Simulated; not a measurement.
Single-point calculation, with input and output: CH5B4 (charge −1)

- system: CH5B4, charge −1
- method: RHF, ccsd/cc-pVTZ-DK

The geometry comes from this level: B3LYP-D4/def2-SVPD.

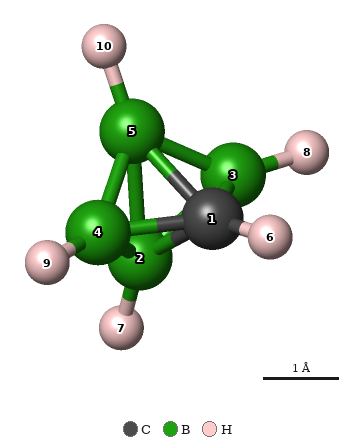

The structure as given in the input (ball-and-stick view, seen at a tilt; atoms are numbered from 1 in the order of the input).

**Results in brief**

```tsv
quantity	value
outcome	converged
total energy	−3814.3048 eV
mean-field energy	−3796.4447 eV
CCSD correlation	−17.8601 eV
T1 diagnostic	0.012
SCF solution under orbital rotations	stable
hardware	4 threads of Intel Xeon, 63 GiB of memory available, shared host
wall time	14 s (CPU time 52 s)
peak memory	3.5 GiB
```

**Input**
```yaml
crystal:
  periodic: [false, false, false]
  atoms:
    - {symbol: C, position_ang: [0.102587, 0.550406, 0.667134]}
    - {symbol: B, position_ang: [0.649572, -0.848073, -0.155436]}
    - {symbol: B, position_ang: [0.772115, 0.713987, -0.729538]}
    - {symbol: B, position_ang: [-0.776383, -0.736061, 0.703116]}
    - {symbol: B, position_ang: [-0.786072, 0.116674, -0.730646]}
    - {symbol: H, position_ang: [0.230498, 1.241392, 1.506856]}
    - {symbol: H, position_ang: [1.479583, -1.719211, -0.142109]}
    - {symbol: H, position_ang: [1.511638, 1.518593, -1.225742]}
    - {symbol: H, position_ang: [-1.464958, -1.267767, 1.529988]}
    - {symbol: H, position_ang: [-1.718571, 0.430061, -1.423612]}
basis:
  gaussian: {orbitals: cc-pVTZ-DK}
total_charge: -1
hamiltonian: {xc: {name: HF}}
correlation: {method: ccsd}
```

Command:
```bash
dft run in.yaml --threads 4 --pin off --events-out ev --progress --plain --max-ram 3916MiB
```

**The program's output**
```
Functional definition: HF
  name "HF"
  cite "Fock, Z. Phys. 61, 126 (1930) doi:10.1007/BF01340294"
  parent pbe
  exchange = exact_x
  correlation = 0
1241 factors; integrals over basis functions are off by at most 1.3e-3 eV
mean field evaluation 1: about -3793.6810 eV, gradient 2.6e1 eV
mean field evaluation 2: about -3793.6835 eV, gradient 2.6e1 eV
mean field evaluation 4: about -3796.3848 eV, gradient 4.4e0 eV
mean field evaluation 8: about -3796.4447 eV, gradient 2.0e-4 eV
mean field evaluation 16: about -3796.4430 eV, gradient 2.0e-1 eV
mean field -3796.44469677 eV, -139.5167692836 hartree, gradient 1.9e-6 eV, S^2 0.000000; 0 other end points of the search recorded, 0 dependent functions left out
5 core orbitals not correlated: weight in the atoms' cores, before any rotation towards them, 1.000 or more for the frozen orbitals, at most 0.000 for the correlated occupied ones
reference -3796.44469677 eV, -139.5167692836 hartree; 11, 11 occupied and 204, 204 virtual orbitals, 1241 factors
second order -17.24568832 eV of doubles, -0.00000000 eV of singles
cycle   1  -17.28825118 eV  change   -4.3e-2 eV  update   1.0e-1
cycle   2  -17.78875476 eV  change   -5.0e-1 eV  update   2.8e-2
cycle   3  -17.86836268 eV  change   -8.0e-2 eV  update   1.3e-2
cycle   4  -17.85976468 eV  change    8.6e-3 eV  update   3.8e-3
cycle   5  -17.86069635 eV  change   -9.3e-4 eV  update   1.8e-3
cycle   6  -17.86029309 eV  change    4.0e-4 eV  update   4.6e-4
cycle   7  -17.86005412 eV  change    2.4e-4 eV  update   1.2e-4
cycle   8  -17.86011243 eV  change   -5.8e-5 eV  update   4.1e-5
cycle   9  -17.86011467 eV  change   -2.2e-6 eV  update   1.1e-5
Total energy: -3814.30481144 eV, -140.1731163917 hartree
Relativity: scalar
```
